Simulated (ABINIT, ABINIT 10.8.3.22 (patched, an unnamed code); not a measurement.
# How the form of the self-energy moves the gap of AlAs (F-43m)

Wanted: the gap of AlAs (F-43m) under several approximations, with cost.

Main program and level: ABINIT 10.8.3.22 (patched build); LDA and many-body steps on it, plane waves.

**The experiments to reproduce.**

- Gap 3.018 eV: lowest direct gap at Gamma; earlier measurement quoted from literature, technique not stated; 300 K; bulk crystal (pure AlAs, literature value used as model input) (quoted in “Simultaneous Measurement of Mid-Infrared Refractive Indices in Thin-Film Heterostructures: Methodology and Results for GaAs/AlGaAs”, 2023, arxiv:2301.08293).

Most raw output is cut from this account.

**1. Set-up**

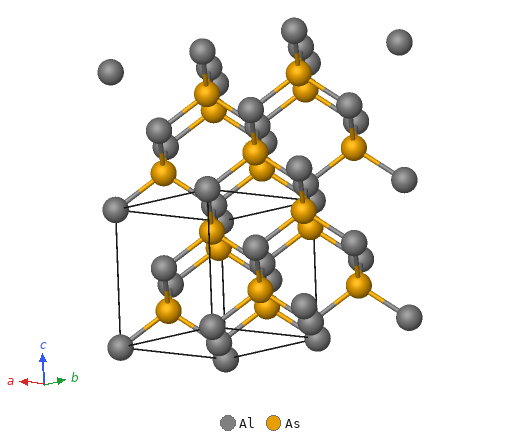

The cell as given, from a free direction (aluminium grey, arsenic orange). 1×2×2 cells are drawn. This picture shows the conventional cell, with its axes. Bonds to atoms that aren't drawn are left out. Some periodic images of atoms are drawn too.

Coordinates:

```cif
data_structure
_symmetry_space_group_name_H-M 'F-43m'
_symmetry_Int_Tables_number 216
_cell_length_a 5.6608
_cell_length_b 5.6608
_cell_length_c 5.6608
_cell_angle_alpha 90.000
_cell_angle_beta 90.000
_cell_angle_gamma 90.000
_cell_volume 181.40
loop_
_atom_site_label
_atom_site_type_symbol
_atom_site_symmetry_multiplicity
_atom_site_Wyckoff_symbol
_atom_site_fract_x
_atom_site_fract_y
_atom_site_fract_z
_atom_site_occupancy
Al1 Al 4 a 0.00000 0.00000 0.00000 1
As1 As 4 d 0.25000 0.25000 0.75000 1
```

The cell and positions come from the Crystallography Open Database and are kept as given unless a step says otherwise.

**2. Empty states on the mesh, 4×4×4 mesh, 90 bands**

This step: ABINIT 10.8.3.22 (patched build); DFT, LDA, plane waves, norm-conserving pseudopotentials.

The sums over transitions need many empty states on a uniform mesh; this step solves for them.

run.abi reads:

```
acell 3*1.0 Angstrom
rprim 
  0.000000000000 2.830400000000 2.830400000000
  2.830400000000 0.000000000000 2.830400000000
  2.830400000000 2.830400000000 -0.000000000000
ntypat 2
znucl 13 33
natom 2
typat 1 2
xred 
  0.000000000000 0.000000000000 0.000000000000
  0.250000000000 0.250000000000 0.250000000000
pp_dirpath "pseudos"
pseudos "Al.upf, As.upf"
ecut 34
ngkpt 4 4 4
nshiftk 1
shiftk 0 0 0
kptopt 1
chksymbreak 0
iscf -2
irdden 1
istwfk *1
nband 90
nbdbuf 8
tolwfr 1e-09
nstep 60
prtvol 0
indata_prefix "in"
outdata_prefix "out"
tmpdata_prefix "tmp"
```

Run with:

```console
> abinit run.abi > log
```

Wall time 38 s (1 MPI rank of Arm Neoverse V2, shared host); peak memory 0.09 GiB.

Numbers from this step:

```
gap                                                           : 1.351 eV
k of the valence top                                          : 0, 0, 0
k of the conduction bottom                                    : 0.5, 0.5, 0
least direct gap                                              : 1.835 eV
k points computed                                             : 8
lowest point of the top converged band, above the valence top : 70.1548 eV
```

On this mesh the gap is 1.351 eV.

The density comes from a self-consistent run that is not shown.

**3. Screening, 4×4×4 mesh, 39 bands, screening to 114.3 eV**

The RPA dielectric matrix is built and inverted for each q.

This step: RPA screening on LDA, plane waves, norm-conserving pseudopotentials.

run.abi, as its differences from that of step 2:

```diff
@@ -20,10 +20,11 @@
 chksymbreak 0
-iscf -2
-irdden 1
 istwfk *1
-nband 90
-nbdbuf 8
-tolwfr 1e-09
-nstep 60
-prtvol 0
+occopt 1
+irdwfk 1
+optdriver 3
+nband 39
+ecuteps 4.2
+inclvkb 2
+awtr 1
+symchi 1
 indata_prefix "in"
```

Run with:

```console
> abinit run.abi > log
```

Wall time 13 s (1 MPI rank); peak memory 0.17 GiB.

Numbers from this step:

| Quantity | Value |
| --- | --- |
| ε∞ with local fields, on this mesh, along the program's q direction | 15.63 |
| the same without local fields | 17.54 |
| plasma frequency | 23.39 eV |
| plane waves in the screening matrix | 137 |

Local fields lower ε∞ by 11 %. On a Γ-centred mesh this coarse the value itself is usually too large, while a short band sum pulls it down.

**4. G0W0, Godby-Needs plasmon pole**

The self-energy is evaluated for the states that the input lists, and the levels follow from it, in one-shot runs by the linearised quasiparticle equation.

This step: G0W0 on LDA, plane waves, norm-conserving pseudopotentials.

run.abi, as its differences from that of step 3:

```diff
@@ -23,8 +23,17 @@
 irdwfk 1
-optdriver 3
+optdriver 4
 nband 39
+gwcalctyp 0
+ecutsigx 34
+symsigma 1
+nkptgw 2
+kptgw 
+  0.0000000000 0.0000000000 0.0000000000
+  0.5000000000 0.5000000000 0.0000000000
+bdgw 
+  7 13
+  8 11
 ecuteps 4.2
-inclvkb 2
-awtr 1
-symchi 1
+irdscr 1
+ppmodel 1
 indata_prefix "in"
```

Run with:

```console
> abinit run.abi > log
```

The job ended after 5.7 s (1 MPI rank; peak memory 0.18 GiB).

This step gave:

| Quantity | Value |
| --- | --- |
| G0W0 gap on the points computed | 2.205 eV |
| starting gap on the mesh | 1.351 eV |
| k of the valence top | 0, 0, 0 |
| k of the conduction bottom | 0.5, 0.5, 0 |
| Z at the valence top | 0.785 |
| Z at the conduction bottom | 0.801 |
| least direct G0W0 gap on the computed points | 2.883 eV |

The gap on the mesh goes from 1.35 eV to 2.20 eV, a correction of +0.85 eV.

**5. G0W0, Hybertsen-Louie plasmon pole**

run.abi, as its differences from that of step 4:

```diff
@@ -37,3 +37,3 @@
 irdscr 1
-ppmodel 1
+ppmodel 2
 indata_prefix "in"
```

Run with:

```console
> abinit run.abi > log
```

It took 6.2 s on 1 MPI rank; peak memory 0.18 GiB.

Numbers from this step:

- G0W0 gap on the points computed: 2.139 eV
- starting gap on the mesh: 1.351 eV
- k of the valence top: 0, 0, 0
- k of the conduction bottom: 0.5, 0.5, 0
- Z at the valence top: 0.842
- Z at the conduction bottom: 0.85
- least direct G0W0 gap on the computed points: 2.781 eV

Against G0W0 in ABINIT (4×4×4 mesh, 39 bands, screening to 114.3 eV, Godby-Needs plasmon pole), the gap moves by −0.066 eV.

**6. G0W0, von der Linden-Horsch plasmon pole**

run.abi, as its differences from that of step 5:

```diff
@@ -37,3 +37,3 @@
 irdscr 1
-ppmodel 2
+ppmodel 3
 indata_prefix "in"
```

Run with:

```console
> abinit run.abi > log
```

Wall time 3.6 s (1 MPI rank); peak memory 0.18 GiB.

This step gave:

| Property | Result |
| --- | --- |
| G0W0 gap on the points computed | 2.152 eV |
| starting gap on the mesh | 1.351 eV |
| k of the valence top | 0, 0, 0 |
| k of the conduction bottom | 0.5, 0.5, 0 |
| least direct G0W0 gap on the computed points | 2.923 eV |

Against G0W0 in ABINIT (4×4×4 mesh, 39 bands, screening to 114.3 eV, Godby-Needs plasmon pole), the gap moves by −0.053 eV.

**7. One-shot COHSEX**

This step: one-shot COHSEX on LDA, plane waves, norm-conserving pseudopotentials.

run.abi, as its differences from that of step 6:

```diff
@@ -25,3 +25,3 @@
 nband 39
-gwcalctyp 0
+gwcalctyp 7
 ecutsigx 34
@@ -37,3 +37,2 @@
 irdscr 1
-ppmodel 3
 indata_prefix "in"
```

Run with:

```console
> abinit run.abi > log
```

Elapsed: 2.5 s, on 1 MPI rank; peak memory 0.18 GiB.

This step gave:

```
quasiparticle gap on the points computed              : 2.785 eV
starting gap on the mesh                              : 1.351 eV
k of the valence top                                  : 0, 0, 0
k of the conduction bottom                            : 0.5, 0.5, 0
least direct quasiparticle gap on the computed points : 3.262 eV
```

Against G0W0 in ABINIT (4×4×4 mesh, 39 bands, screening to 114.3 eV, Godby-Needs plasmon pole), the gap moves by +0.580 eV.

**8. One-shot Hartree-Fock**

This step: one-shot Hartree-Fock on LDA, plane waves, norm-conserving pseudopotentials.

run.abi, as its differences from that of step 7:

```diff
@@ -24,4 +24,4 @@
 optdriver 4
-nband 39
-gwcalctyp 7
+nband 13
+gwcalctyp 5
 ecutsigx 34
@@ -35,4 +35,4 @@
   8 11
-ecuteps 4.2
-irdscr 1
+ixc_sigma 40
+fftgw 31
 indata_prefix "in"
```

Run with:

```console
> abinit run.abi > log
```

The job ended after 2.2 s (1 MPI rank; peak memory 0.17 GiB).

Numbers from this step:

- quasiparticle gap on the points computed: 7.855 eV
- starting gap on the mesh: 1.351 eV
- k of the valence top: 0, 0, 0
- k of the conduction bottom: 0.5, 0.5, 0
- least direct quasiparticle gap on the computed points: 8.568 eV

Against G0W0 in ABINIT (4×4×4 mesh, 39 bands, screening to 114.3 eV, Godby-Needs plasmon pole), the gap moves by +5.650 eV.

**9. Screening, 4×4×4 mesh, 39 bands, screening to 114.3 eV**

This step: RPA screening on LDA, plane waves, norm-conserving pseudopotentials.

run.abi, as its differences from that of step 8:

```diff
@@ -23,16 +23,14 @@
 irdwfk 1
-optdriver 4
-nband 13
-gwcalctyp 5
-ecutsigx 34
-symsigma 1
-nkptgw 2
-kptgw 
-  0.0000000000 0.0000000000 0.0000000000
-  0.5000000000 0.5000000000 0.0000000000
-bdgw 
-  7 13
-  8 11
-ixc_sigma 40
-fftgw 31
+optdriver 3
+nband 39
+ecuteps 4.2
+inclvkb 2
+awtr 1
+symchi 1
+gwcalctyp 2
+nfreqre 16
+freqremax 40 eV
+nfreqim 8
+spmeth 1
+nomegasf 120
 indata_prefix "in"
```

Run with:

```console
> abinit run.abi > log
```

The job ended after 19 s (1 MPI rank; peak memory 0.22 GiB).

This step gave:

```yaml
eps_infinity_with_local_fields_on_this_mesh_along_the_program_s_q_direction: 15.81
the_same_without_local_fields: 17.75
plasma_frequency: 23.39 eV
plane_waves_in_the_screening_matrix: 137
```

**10. G0W0, contour deformation**

This step: G0W0 on LDA, plane waves, norm-conserving pseudopotentials.

run.abi, as its differences from that of step 9:

```diff
@@ -23,14 +23,16 @@
 irdwfk 1
-optdriver 3
+optdriver 4
 nband 39
+gwcalctyp 2
+ecutsigx 34
+symsigma 1
+nkptgw 2
+kptgw 
+  0.0000000000 0.0000000000 0.0000000000
+  0.5000000000 0.5000000000 0.0000000000
+bdgw 
+  7 13
+  8 11
 ecuteps 4.2
-inclvkb 2
-awtr 1
-symchi 1
-gwcalctyp 2
-nfreqre 16
-freqremax 40 eV
-nfreqim 8
-spmeth 1
-nomegasf 120
+irdscr 1
 indata_prefix "in"
```

Run with:

```console
> abinit run.abi > log
```

Run time: 4.3 s. Hardware: 1 MPI rank; peak memory 0.23 GiB.

Numbers from this step:

* G0W0 gap on the points computed: 2.225 eV
* starting gap on the mesh: 1.351 eV
* k of the valence top: 0, 0, 0
* k of the conduction bottom: 0.5, 0.5, 0
* least direct G0W0 gap on the computed points: 2.872 eV

Against G0W0 in ABINIT (4×4×4 mesh, 39 bands, screening to 114.3 eV, Godby-Needs plasmon pole), the gap moves by +0.020 eV.

**11. Side by side**

Times are wall times on 1 MPI rank of Arm Neoverse V2, shared host, good to a factor of about two. A run's time includes the screening step that it read.

| run | mesh | bands | screening cutoff (eV) | DFT gap (eV) | gap on the mesh (eV) | direct (eV) | ε∞ used | time |
| --- | --- | --- | --- | --- | --- | --- | --- | --- |
| G0W0, Godby-Needs plasmon pole | 4×4×4 | 39 | 114.3 | 1.351 | 2.205 | 2.883 | 15.63 | 18 s |
| G0W0, Hybertsen-Louie plasmon pole | 4×4×4 | 39 | 114.3 | 1.351 | 2.139 | 2.781 | 15.63 | 19 s |
| G0W0, von der Linden-Horsch plasmon pole | 4×4×4 | 39 | 114.3 | 1.351 | 2.152 | 2.923 | 15.63 | 16 s |
| one-shot COHSEX | 4×4×4 | 39 | 114.3 | 1.351 | 2.785 | 3.262 | 15.63 | 15 s |
| one-shot Hartree-Fock | 4×4×4 | - | - | 1.351 | 7.855 | 8.568 | - | 2.2 s |
| G0W0, contour deformation | 4×4×4 | 39 | 114.3 | 1.351 | 2.225 | 2.872 | 15.81 | 23 s |

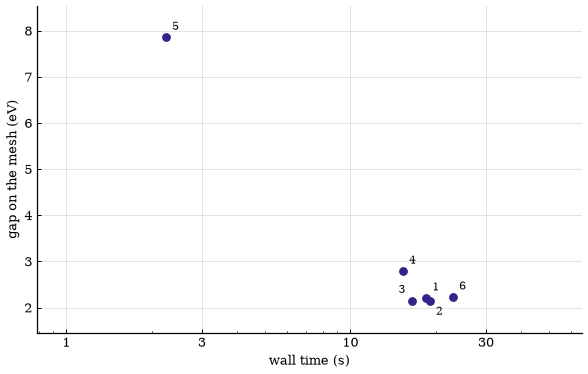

Result against wall time. Points are numbered: 1 G0W0, Godby-Needs plasmon ; 2 G0W0, Hybertsen-Louie plas; 3 G0W0, von der Linden-Horsc; 4 one-shot COHSEX; 5 one-shot Hartree-Fock; 6 G0W0, contour deformation.

**12. What came out**

```yaml
g0w0_godby_needs_plasmon_pole: 2.205 eV
g0w0_hybertsen_louie_plasmon_pole: 2.139 eV
g0w0_von_der_linden_horsch_plasmon_pole: 2.152 eV
one_shot_cohsex: 2.785 eV
one_shot_hartree_fock: 7.855 eV
g0w0_contour_deformation: 2.225 eV
known_limits: not at the basis limit; exchange with frozen shells missing; no spin-orbit coupling; coarse k mesh
```

G0W0, Hybertsen-Louie plasmon pole: −0.066 eV against G0W0, Godby-Needs plasmon pole. G0W0, von der Linden-Horsch plasmon pole: −0.053 eV against G0W0, Godby-Needs plasmon pole. One-shot COHSEX: +0.580 eV against G0W0, Godby-Needs plasmon pole. One-shot Hartree-Fock: +5.650 eV against G0W0, Godby-Needs plasmon pole. G0W0, contour deformation: +0.020 eV against G0W0, Godby-Needs plasmon pole. Bare exchange alone opens the gap to 7.85 eV; against G0W0, correlation takes back 5.65 eV. Static COHSEX lies above G0W0: it lacks the factor Z and overstates the Coulomb hole of the filled states. Against experiment, by G0W0, Godby-Needs plasmon pole: the direct gap of 2.88 eV lies −0.14 eV from the measured 3.018 eV (direct, 300 K, quoted 2023). An exciton line or allowed optical edge lies below the quasiparticle gap by the binding energy; a forbidden edge can push the onset above it. These are gaps on the mesh, at modest bands and cutoff. The calculation has static nuclei and no excitons; a measured gap holds zero-point and thermal motion, which mostly lowers it. Bands and cutoff are finite, so the gap is not at the basis limit. The miss can reach some tenths of an eV and take either sign; the mesh is an error of its own. In the G0W0 runs levels were corrected at 2 k points alone, so a gap called «on the mesh» is the least over those, and an edge elsewhere would be missed. The 4×4×4 mesh is coarse for this cell, which bears on the long-range parts of exchange and screening. The norm-conserving file of at least one element keeps a d shell over frozen s and p shells of the same row. Exchange with those shells is missing from the self-energy, an error of 0.3 to 0.9 eV in cases checked, whose sign depends on which edge lies on those atoms. The many-body steps are scalar-relativistic: spin-orbit coupling is not in them.

[Paths, hosts, dates, memory and timing lines, banners, echoed tables and standing remarks are left out of the program output.]

[Logs are printed without paths, hosts, clocks, repeated set-up lines and the standing remarks that a program may print on its own settings, such as how far it seeks lower states.]

[Runs of the session that timed out or met a known fault of the program may be left out.]

[Hosts, paths, dates, database ids (printed as entryN), source tags and the programs' standing remarks are cut or masked in the printed files.]

[G0W0 gaps are taken among the corrected bands and points alone; a level outside them can change the order at an edge.]

[Where the unnamed code stands beside ABINIT at settings called matched, ABINIT's density can come from a denser mesh and the files from another edition; pairs whose starting gaps differed by over 0.03 eV were left out, so agreement reads better than it is.]
